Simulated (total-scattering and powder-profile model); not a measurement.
# Reading crystallite size from peak widths: Cr₂FeS₄

Daubreelite (Cr₂FeS₄) (space group Fd3̄m, No. 227), a = 9.976 Å. The lines were simulated for Cu Kα₁ and Kα₂ radiation with everything equal but the crystallites: large ones, ones of 20 nm and 5 nm, and ones with a microstrain of 0.4 %. The left panel shows the shape that the simulation gives one line, without its neighbours; the right one shows the widths of all lines. All widths are those of the Kα₁ line alone; the Kα₂ line beside it widens the peak that is measured.

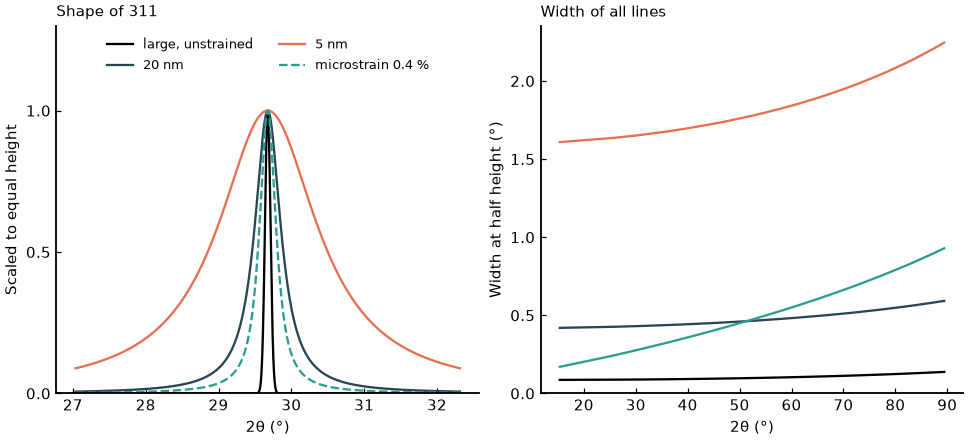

(311) at 29.7° is 0.089° wide for large, unstrained crystallites, which is the instrument's share, and 1.649° for crystallites of 5 nm. Scherrer's formula D = 0.9λ/(β cos θ), with the difference of 1.561° as β, gives 5.3 nm, close to the 5 nm put in. Microstrain, a spread of the lattice constants, broadens lines by 4ε tan θ and so acts most at high angles (0.170° to 0.929° wide over this range at 0.4 %), while the size broadens them by 1/cos θ, nearly evenly at low angles. That difference tells the two apart.
